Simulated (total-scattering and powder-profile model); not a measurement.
# Pair distribution function of ScF₃

ScF₃ (space group Pm3̄m, No. 221), with a = 4.012 Å. Total scattering of neutrons by this structure would give the G(r) below, computed and cut at Q = 35 Å⁻¹.

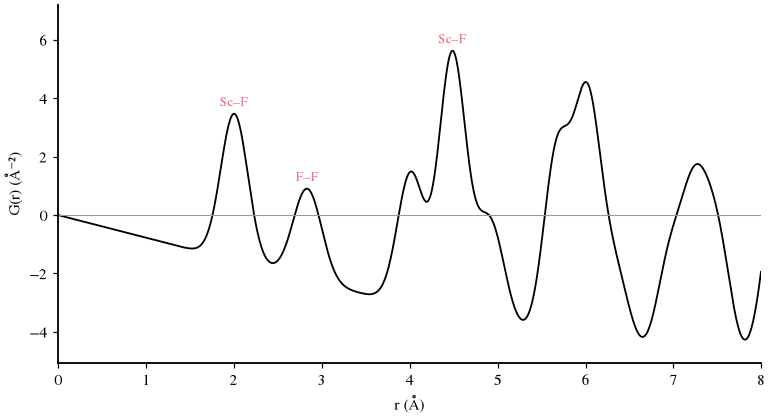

The first peak, at 2.00 Å, comes from Sc–F pairs: in the structure Sc has six F neighbours at 2.01 Å. Next come F–F pairs at 2.84 Å. Below the first distance there are no pairs, so G(r) falls along −4πρ₀r, here with ρ₀ = 0.062 atoms/Å³.
